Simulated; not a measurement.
## Electronic structure of NdAlO$_{3}$ in real space

Input file:

```
crystal:
  lattice:
    - [3.808568616, 0.0, 0.0]
    - [0.0, 3.808568616, 0.0]
    - [0.0, 0.0, 3.808568616]
  atoms:
    - { symbol: Nd, position: [0.5, 0.5, 0.5], spin: 3.0 }
    - { symbol: Al, position: [0.0, 0.0, 0.0] }
    - { symbol: O, position: [0.0, 0.5, 0.0] }
    - { symbol: O, position: [0.0, 0.0, 0.5] }
    - { symbol: O, position: [0.5, 0.0, 0.0] }
hamiltonian:
  xc: pbe
  pseudopotentials: { kind: paw }
magnetization:
  spin_polarized: true
kpoints:
  mp_grid: { grid: [7, 7, 7] }
scf:
  occupations: { method: fermi_dirac, width: 0.05 }
output:
  forces: true
  stress: true
  eigenvalues: true
  write_density: true
  write_potential: true
  elf: true
  volumetric_format: npy
```

Command:

```sh
dft run input.yaml --threads 2 --pin off --max-ram 5120MiB --backend cpu --events-out ev --progress --plain --runs-dir out
```

Below, planes, directions and counts refer to the conventional cell (a = 3.81 Å, b = 3.81 Å, c = 3.81 Å, α = 90.00°, β = 90.00°, γ = 90.00°).

Space group Pm-3m; a structure from a database of computed crystals, not necessarily the ambient phase; computed pressure about −6 GPa in this cell; the SCF solution may not be the lowest one; no Hubbard U on the f states and no spin–orbit coupling; the program warned that a lower state may break the symmetry and an open shell was started evenly filled; spin-polarised.

These are results of Kohn-Sham DFT of a periodic cell, PBE, built-in PAW, not measurements.

In a PAW calculation such maps are meaningful between the atoms, not at the nuclei.

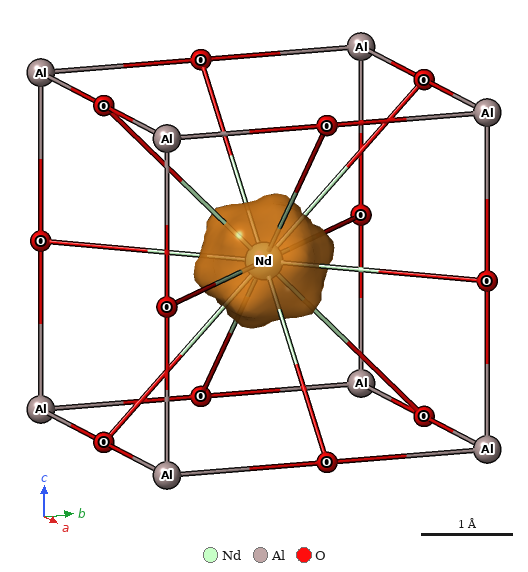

Figure 1. Isosurface of the spin density at +0.5 e/Å³ (orange), seen slightly off an axis. Sticks mark near contacts.

Describe the spin distribution.

Answer. The spin density sits on Nd: +3.0 μB in one cell of 5 atoms: parallel moments, as they must be, since the calculation's own cell holds one magnetic site. The cell of the calculation (5 atoms) carries 3.0 μB of net spin moment.

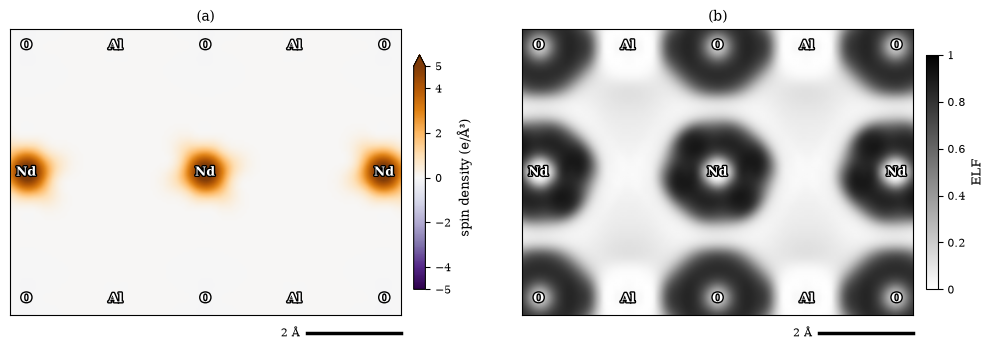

Figure 2. (a) magnetisation density (up minus down); (b) ELF on the (101̄) plane of the conventional cell.

What do the fields say about this system?

Answer.
- The plane passes through Nd, Al and O nuclei.
- Al–O (1.90 Å): the ELF peaks at about 0.85 in the valence shell of O, 0.6 Å from its nucleus, and is about 0.80 at the midpoint.
- Nd–O (2.69 Å): the ELF is about 0.10 at the midpoint (no shared electron pair shows on this line).
- The features right at Nd lie inside the PAW spheres, where the map follows smoothed inner orbitals and isn't to be read closely.

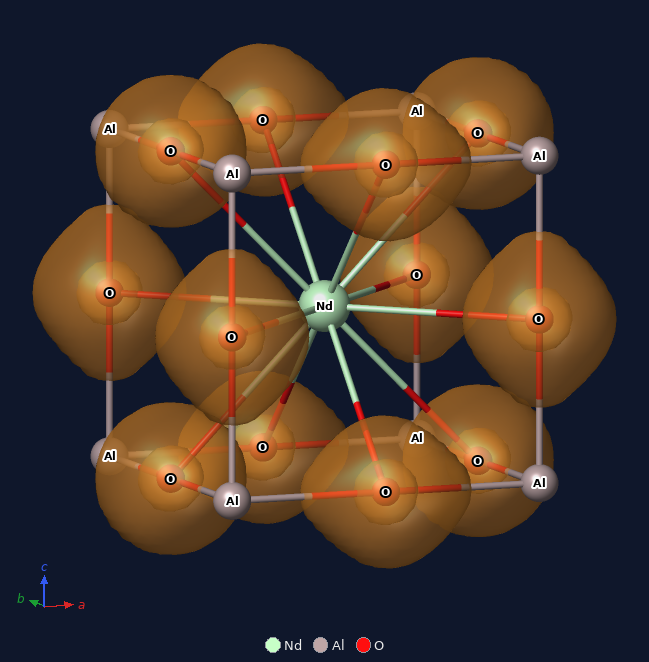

Figure 3. Isosurface of the electron localisation function at 0.7 (orange), seen slightly off an axis. Core shells and regions of very low density are left out. Sticks mark near contacts.

Where are the electrons localised?

Answer. The surface consists of three regions on O in which the atom's valence shell and bonds are merged, counted in one cell of 5 atoms. Regions shared between cells count once.

The PBE single point behind this (5 atoms in its input) needed 7.2 s of wall time on 2 threads of AMD EPYC 9B45 (Zen 5), with a peak memory of 0.46 GiB. The host was shared, so the time is rough. The program was a development build.
